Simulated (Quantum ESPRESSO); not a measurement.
# CaS: phonon dispersion

Oldhamite (CaS), cubic, space group Fm3̄m (No. 225), a = 5.562 Å. The plot shows phonons computed with LDA in Quantum ESPRESSO from force constants that density-functional perturbation theory gave on 4 × 4 × 4 wavevectors, at the computed lattice constants. The density of states is smoothed a little.

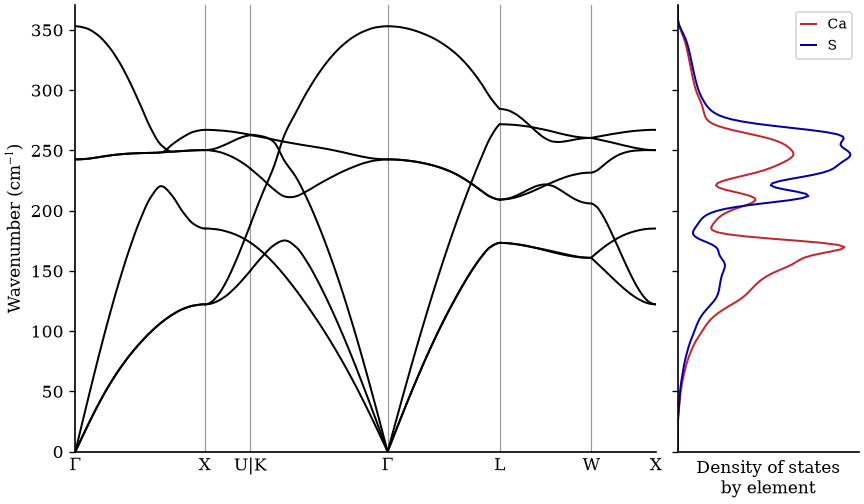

Half of the modes lie below 219 cm⁻¹, and the density of states is highest near 248 cm⁻¹. The slopes of the acoustic branches next to Γ give speeds of sound towards X of 3.8 km/s for the two transverse waves and 7.4 km/s for the longitudinal one. At 300 K the thermal energy kT corresponds to 209 cm⁻¹; the harmonic heat capacity then reaches 92 % of the classical 3R per mole of atoms.

| point | frequencies (cm⁻¹) |
| --- | --- |
| Γ | 0.0 (3×), 243 (2×), 353 |
| X | 122 (2×), 185, 250 (2×), 267 |
| U, K | 150, 174, 188, 235, 263, 263 |
| L | 173 (2×), 209 (2×), 272, 284 |
| W | 161 (2×), 206, 232, 260 (2×) |

Measured cost of this study's runs, whether or not they are used above (LDA, CaS, 2 atoms, k-mesh 8×8×8, cutoff 72 Ry), on shared hosts:

| program | run | q-mesh | hardware | wall time |
| --- | --- | --- | --- | --- |
| Quantum ESPRESSO's pw.x | SCF | – | 4 MPI ranks of AMD EPYC 9R45 (Zen 5) | 4.7 s |
| Quantum ESPRESSO's ph.x | phonons by linear response | 4×4×4 | 4 MPI ranks of AMD EPYC 9R45 (Zen 5) | 21 min |
| Quantum ESPRESSO's matdyn.x | phonon dispersion | 4×4×4 | 1 thread of AMD EPYC 9R45 (Zen 5) | 0.6 s |

Each time is that of one step. Some steps read the files of earlier runs, which need not all be listed here.

[This study's Quantum ESPRESSO runs used version 7.5.]
